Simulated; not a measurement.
# CrAgO₂: electron bands by spin

CrAgO₂ in the trigonal space group R3̄m, a = 3.001 Å and c = 18.351 Å. Computed with PBEsol+U (a plane-wave cutoff of 420 eV and 12 × 12 × 12 k-points). The cell of 4 atoms carries a moment of 3.00 μB. Zero is the Fermi level, the same for both spins.

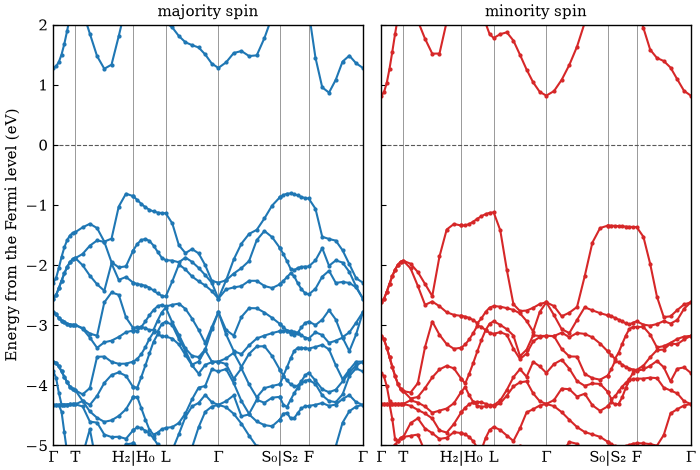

The majority spin has a gap of 1.68 eV at the Fermi level on these lines, from −0.81 to 0.87 eV. The minority spin has a gap of 1.94 eV at the Fermi level on these lines, from −1.12 to 0.82 eV. The bands are those of this one magnetic state; whether another order of the moments lies lower isn't tested here. The run leaves out spin–orbit coupling, which splits some of these bands by up to a few tenths of an eV.

Wall times of the underlying runs (PBEsol+U, spin-polarised, CrAgO2, 4 atoms, k-mesh 12×12×12, cutoff 420 eV), all on 2 threads of AMD EPYC 9R45 (Zen 5), shared host:

| run | dense mesh | wall time |
| --- | --- | --- |
| cell relaxation | – | 24 s |
| SCF, dense-mesh levels and bands, from a saved state | 18×18×18 | 19 s |
